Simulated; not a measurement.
# BAs (F-43m): energy less the reference against strain, fitted and tested on a withheld row

System: BAs (F-43m), 1 B and 1 As in the cell. From the study “BAs (F-43m): modes against uniaxial strain along [001]”.

Method: DFT PBE, scalar-relativistic, plane waves, PAW; PAW set soft_1. Settings shared by all rows: cutoff 420 eV. Only the zone centre was solved, so an instability at another wavevector cannot show here.

Stress is positive in compression; energies are extrapolated to zero smearing, and E0 is that at rest; the edges not held and the atoms are relaxed in each cell.

The table, with one value held back:

```
strain (%)  energy less the reference (meV/atom)
        -4                                 16.85
        -3                                  9.49
        -2                                  4.22
        -1                                     ?
         0                                  0.00
         1                                  1.06
         2                                  4.20
         3                                  9.43
         4                                 16.70
```

Q: Fit the rows given and predict the energy less the reference at strain = -1 %.

**Law.** Counted from rest, the energy starts with the square of the strain, and a cubic term holds the first anharmonic part. In symbols, E = c2 x² + c3 x³, x in %, with energy less the reference in meV/atom.

**Fit.** Least squares on 7 rows gives c2 = 1.0493 and c3 = -0.0011626.

```
strain (%)  computed     fit  computed − fit
        -4     16.85  16.863          -0.013
        -3      9.49   9.475           0.015
        -2      4.22   4.207           0.013
         1      1.06   1.048           0.012
         2      4.20   4.188           0.012
         3      9.43   9.412           0.018
         4     16.70  16.714          -0.014
```

The cubic term is negative, so stretching costs less than compression of the same size.

**Prediction.** At strain = -1 % the law predicts 1.050 meV/atom. The computed value is 1.06 meV/atom, 0.010 above the prediction. The row lies between fitted rows, so this is an interpolation. The miss is smaller than the rms residual of the fit, 0.014.

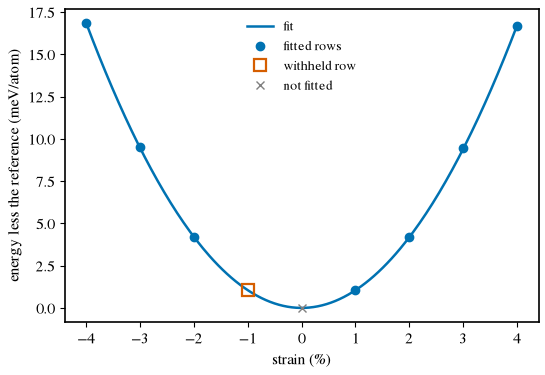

The rows, the fitted law and the withheld row.

Wall times in the study that this comes from, which may hold more runs than are used here (PBE, BAs, 2 atoms, cutoff 420 eV), all on 4 threads of Arm Neoverse V2, shared host:

| run | k-mesh | runs | wall time |
| --- | --- | --- | --- |
| cell relaxation | 10×10×10 | 1 | 2.1 s |
| cell relaxation | 12×12×12 | 9 | 2.5 to 5.8 s each |
| DFPT phonons | 12×12×12 | 9 | 19 to 69 s each |

[Logs are printed without paths, hosts, clocks, repeated set-up lines and the standing remarks that a program may print on its own settings, such as how far it seeks lower states.]

[Hosts, paths, dates, database ids (printed as entryN), source tags and the programs' standing remarks are cut or masked in the printed files.]
